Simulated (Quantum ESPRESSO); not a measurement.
# Projected density of states of magnetic Gd2SO2

Aim: the densities of states of Gd2SO2 in the lowest state of several starts.

Program: Quantum ESPRESSO 7.5. Level of theory: PBE with U = 4.8 eV on Gd f (atomic projectors); plane waves with SSSP 1.3 efficiency PBE potentials, no spin-orbit coupling. Results are calculated unless marked as measured.

**1. Starting point**

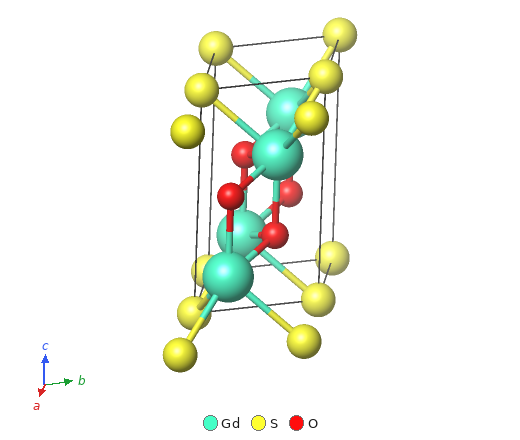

The cell as given, slightly off an axis (gadolinium teal, sulfur yellow, oxygen red). 2×1×1 cells are drawn. Bonds to atoms that aren't drawn are left out. Some periodic images of atoms are drawn too.

The cell comes from the Crystallography Open Database.

**2. The magnetic state**

This state came out lowest in a comparison of starts that is told elsewhere.

Input file pw.in:

```
&CONTROL
  calculation = 'scf'
  prefix = 'pwscf'
  outdir = './tmp'
  pseudo_dir = './pseudo'
  disk_io = 'low'
/
&SYSTEM
  ibrav = 0
  celldm(1) = 8
  nat = 5
  ntyp = 4
  ecutwfc = 55
  ecutrho = 440
  nbnd = 41
  occupations = 'smearing'
  smearing = 'fd'
  degauss = 0.00367493
  nspin = 2
  starting_magnetization(1) = 0.3889
  starting_magnetization(2) = -0.3889
  starting_magnetization(3) = 0
  starting_magnetization(4) = 0
/
&ELECTRONS
  conv_thr = 1d-08
  electron_maxstep = 150
  mixing_beta = 0.3
/
ATOMIC_SPECIES
Gd1   157.2500 Gd.paw.z_18.atompaw.wentzcovitch.v1.2.upf
Gd2   157.2500 Gd.paw.z_18.atompaw.wentzcovitch.v1.2.upf
S      32.0600 s_pbe_v1.4.uspp.F.UPF
O      15.9990 O.pbe-n-kjpaw_psl.0.1.UPF
CELL_PARAMETERS alat
   0.9096669132417    0.0000000000000    0.0000000000000
  -0.4548334566209    0.7877946558557    0.0000000000000
   0.0000000000000    0.0000000000000    1.5741418618133
ATOMIC_POSITIONS crystal
Gd1     0.6666666667    0.3333333333    0.2680000000
Gd2     0.3333333333    0.6666666667    0.7320000000
S       0.0000000000    0.0000000000    0.0000000000
O       0.3333333333    0.6666666667    0.3720000000
O       0.6666666667    0.3333333333    0.6280000000
K_POINTS automatic
6 6 6 0 0 0
HUBBARD {atomic}
U Gd1-4f 4.8000
U Gd2-4f 4.8000
```

Command:

```
OMP_NUM_THREADS=1 mpirun -n 4 pw.x -nk 4 -in pw.in > pw.out
```

The program printed:

```text
Program PWSCF v.7.5 starts

     file Gd.paw.z_18.atompaw.wentzcovitch.v1.2.upf: wavefunction(s)  6S 0P 5D 0D 4F 0F renormalized
     file Gd.paw.z_18.atompaw.wentzcovitch.v1.2.upf: wavefunction(s)  6S 0P 5D 0D 4F 0F renormalized
     file O.pbe-n-kjpaw_psl.0.1.UPF: wavefunction(s)  2P renormalized
     Message from routine setup:
     using ibrav=0 with symmetry is DISCOURAGED, use correct ibrav instead

     K-points division:     npool     =       4
     Subspace diagonalization in iterative solution of the eigenvalue problem:

     bravais-lattice index     =            0
     lattice parameter (alat)  =       8.0000  a.u.
     unit-cell volume          =     577.5762 (a.u.)^3
     number of atoms/cell      =            5
     number of atomic types    =            4
     number of electrons       =        54.00
     number of Kohn-Sham states=           41
     kinetic-energy cutoff     =      55.0000  Ry
     charge density cutoff     =     440.0000  Ry
     scf convergence threshold =      1.0E-08
     mixing beta               =       0.3000
     number of iterations used =            8  plain     mixing
     Exchange-correlation= SLA  PW   PBX  PBC
                           (   1   4   3   4   0   0   0)
     Hubbard projectors: atomic
     Hubbard parameters of DFT+U (Dudarev formulation) in eV:
     U(Gd1-4f) =  4.8000
     U(Gd2-4f) =  4.8000

     Internal variables: lda_plus_u =T, lda_plus_u_kind = 0

     Internal variables: orbital_resolved =F, hub_pot_fix =F, apply_U = F

     celldm(1)=   8.000000  celldm(2)=   0.000000  celldm(3)=   0.000000
     celldm(4)=   0.000000  celldm(5)=   0.000000  celldm(6)=   0.000000

     crystal axes: (cart. coord. in units of alat)
               a(1) = (   0.909667   0.000000   0.000000 )
               a(2) = (  -0.454833   0.787795   0.000000 )
               a(3) = (   0.000000   0.000000   1.574142 )

     reciprocal axes: (cart. coord. in units 2 pi/alat)
               b(1) = (  1.099303  0.634683 -0.000000 )
               b(2) = (  0.000000  1.269366  0.000000 )
               b(3) = (  0.000000 -0.000000  0.635267 )

     PseudoPot. # 1 for Gd read from file:
     Gd.paw.z_18.atompaw.wentzcovitch.v1.2.upf
     Pseudo is Projector augmented-wave + core cor, Zval = 18.0

     PseudoPot. # 2 for Gd read from file:
     Gd.paw.z_18.atompaw.wentzcovitch.v1.2.upf
     Pseudo is Projector augmented-wave + core cor, Zval = 18.0

     PseudoPot. # 3 for S  read from file:
     s_pbe_v1.4.uspp.F.UPF
     Pseudo is Ultrasoft + core correction, Zval =  6.0

     PseudoPot. # 4 for O  read from file:
     O.pbe-n-kjpaw_psl.0.1.UPF
     Pseudo is Projector augmented-wave + core cor, Zval =  6.0

     atomic species   valence    mass     pseudopotential
     Gd1              18.00   157.25000     Gd( 1.00)
     Gd2              18.00   157.25000     Gd( 1.00)
     S                 6.00    32.06000     S ( 1.00)
     O                 6.00    15.99900     O ( 1.00)

     Starting magnetic structure
     atomic species   magnetization
     Gd1             0.389
     Gd2            -0.389
     S               0.000
     O               0.000

      6 Sym. Ops. (no inversion) found

   Cartesian axes

     site n.     atom                  positions (alat units)
         1        Gd1    tau(   1) = (   0.4548335   0.2625982   0.4218700  )
         2        Gd2    tau(   2) = (  -0.0000000   0.5251964   1.1522718  )
         3        S      tau(   3) = (   0.0000000   0.0000000   0.0000000  )
         4        O      tau(   4) = (  -0.0000000   0.5251964   0.5855808  )
         5        O      tau(   5) = (   0.4548335   0.2625982   0.9885611  )

     number of k points=    34  Fermi-Dirac smearing, width (Ry)=  0.0037
                       cart. coord. in units 2pi/alat
        k(    1) = (   0.0000000   0.0000000   0.0000000), wk =   0.0046296
        k(    2) = (   0.0000000   0.0000000   0.1058778), wk =   0.0092593
        k(    3) = (   0.0000000   0.0000000   0.2117556), wk =   0.0092593
        k(    4) = (   0.0000000   0.0000000  -0.3176334), wk =   0.0046296
        k(    5) = (   0.0000000   0.2115611   0.0000000), wk =   0.0277778
        [... 29 further k-points ...]

     Dense  grid:    90091 G-vectors     FFT dimensions: (  50,  50,  90)

     Smooth grid:    31943 G-vectors     FFT dimensions: (  36,  36,  60)

     Generating pointlists ...
     new r_m :   0.2269 (alat units)  1.8154 (a.u.) for type    1
     new r_m :   0.2269 (alat units)  1.8154 (a.u.) for type    2
     new r_m :   0.2779 (alat units)  2.2230 (a.u.) for type    3
     new r_m :   0.2269 (alat units)  1.8154 (a.u.) for type    4

     Initial potential from superposition of free atoms

     starting charge      53.9896, renormalised to      54.0000

     STARTING HUBBARD OCCUPATIONS:

     =================== HUBBARD OCCUPATIONS ===================
     ------------------------ ATOM    1 ------------------------
     Tr[ns(  1)] (up, down, total) =   7.00000  0.00000  7.00000
     Atomic magnetic moment for atom   1 =   7.00000
     [... lines left out ...]
     ------------------------ ATOM    2 ------------------------
     Tr[ns(  2)] (up, down, total) =   0.00000  7.00000  7.00000
     Atomic magnetic moment for atom   2 =  -7.00000
     [... lines left out ...]
     Number of occupied Hubbard levels =   14.0000

     Atomic wfc used for Hubbard projectors are NOT orthogonalized

     Starting wfcs are   76 randomized atomic wfcs
     Checking if some PAW data can be deallocated...

     Self-consistent Calculation

     iteration #  1     ecut=    55.00 Ry     beta= 0.30
     Davidson diagonalization with overlap
     ethr =  1.00E-02,  avg # of iterations =  2.0

     =================== HUBBARD OCCUPATIONS ===================
     ------------------------ ATOM    1 ------------------------
     Tr[ns(  1)] (up, down, total) =   7.00015  0.04717  7.04732
     Atomic magnetic moment for atom   1 =   6.95297
     [... lines left out ...]
     ------------------------ ATOM    2 ------------------------
     Tr[ns(  2)] (up, down, total) =   0.04569  6.99957  7.04526
     Atomic magnetic moment for atom   2 =  -6.95388
     [... lines left out ...]
     Number of occupied Hubbard levels =   14.0926

     total energy              =   -1475.70996022 Ry
     estimated scf accuracy    <       1.82191265 Ry

     total magnetization       =     0.00 Bohr mag/cell
     absolute magnetization    =    14.43 Bohr mag/cell

     iteration #  2     ecut=    55.00 Ry     beta= 0.30
     Davidson diagonalization with overlap
     ethr =  3.37E-03,  avg # of iterations =  2.0

     total energy              =   -1476.10672112 Ry
     estimated scf accuracy    <       0.30238476 Ry

     total magnetization       =    -0.00 Bohr mag/cell
     absolute magnetization    =    14.61 Bohr mag/cell

     [... further iterations left out ...]

     iteration # 13     ecut=    55.00 Ry     beta= 0.30
     Davidson diagonalization with overlap
     ethr =  6.24E-11,  avg # of iterations =  4.4

     total energy              =   -1476.24457799 Ry
     estimated scf accuracy    <       0.00000001 Ry

     total magnetization       =    -0.00 Bohr mag/cell
     absolute magnetization    =    14.21 Bohr mag/cell

     iteration # 14     ecut=    55.00 Ry     beta= 0.30
     Davidson diagonalization with overlap
     ethr =  2.63E-11,  avg # of iterations =  2.5

     Magnetic moment per site  (integrated on atomic sphere of radius R)
     atom   1 (R=0.227)  charge= 13.8906  magn=  6.8637
     atom   2 (R=0.227)  charge= 13.8906  magn= -6.8637
     atom   3 (R=0.278)  charge=  5.3694  magn=  0.0000
     atom   4 (R=0.227)  charge=  6.1751  magn= -0.0235
     atom   5 (R=0.227)  charge=  6.1751  magn=  0.0235

     End of self-consistent calculation

     =================== HUBBARD OCCUPATIONS ===================
     ------------------------ ATOM    1 ------------------------
     Tr[ns(  1)] (up, down, total) =   7.00108  0.07033  7.07141
     Atomic magnetic moment for atom   1 =   6.93075
     [... lines left out ...]
     ------------------------ ATOM    2 ------------------------
     Tr[ns(  2)] (up, down, total) =   0.07033  7.00108  7.07141
     Atomic magnetic moment for atom   2 =  -6.93075
     [... lines left out ...]
     Number of occupied Hubbard levels =   14.1428

     [... lines left out ...]
     the Fermi energy is    12.5381 ev

!    total energy              =   -1476.24457799 Ry
     estimated scf accuracy    <          5.1E-10 Ry
     smearing contrib. (-TS)   =      -0.00000000 Ry
     internal energy E=F+TS    =   -1476.24457799 Ry

     The total energy is F=E-TS. E is the sum of the following terms:
     one-electron contribution =    -217.13929493 Ry
     hartree contribution      =     147.87323571 Ry
     xc contribution           =     -70.91109678 Ry
     ewald contribution        =    -385.91896687 Ry
     Hubbard energy            =       0.02413357 Ry
     one-center paw contrib.   =    -950.17258870 Ry

     total magnetization       =    -0.00 Bohr mag/cell
     absolute magnetization    =    14.21 Bohr mag/cell

     convergence has been achieved in  14 iterations

=------------------------------------------------------------------------------=
   JOB DONE.
=------------------------------------------------------------------------------=
```

Wall time 1.9 min (4 MPI ranks of Intel Xeon Platinum 8375C at 2.90GHz (Ice Lake), shared host); peak memory 1.6 GiB.

Spin moment in the atom's sphere by atom:

```tsv
atom	spin moment in the atom's sphere (μB)
Gd1	6.86
Gd2	-6.86
S3	0.00
O4	-0.02
O5	0.02
```

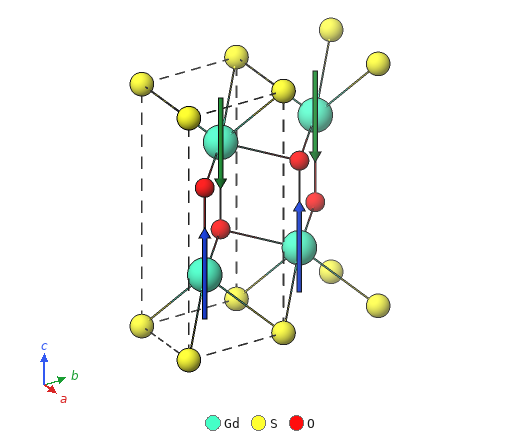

Spin moment in the atom's sphere as arrows, the longest 6.86 μB. Up and down stand for the sign. Arrows give size and sign along the axis of quantisation, drawn up and down the page. The two directions have two colours. Bonds to atoms that aren't drawn are left out. 1×2×1 cells are drawn. Some periodic images of atoms are drawn too.

Numbers from this step:

| Property | Result |
| --- | --- |
| smearing term TS | 5.76e-15 eV |
| magnetization | 0 μB |
| absolute magnetization | 14.21 μB |
| final state | antiferromagnetic |

(Part 1 of 2 ends here.)

[Logs and program files are shortened in this print: banners, set-up blocks, solver, clock and traceback lines can be left out without a mark of their own.]

[Logs are printed without paths, hosts, clocks, repeated set-up lines and the standing remarks that a program may print on its own settings, such as how far it seeks lower states.]

[Hosts, paths, dates, database ids (printed as entryN), source tags and the programs' standing remarks are cut or masked in the printed files.]

[Where a cell is said to come from a database of computed structures, the database is the Materials Project.]
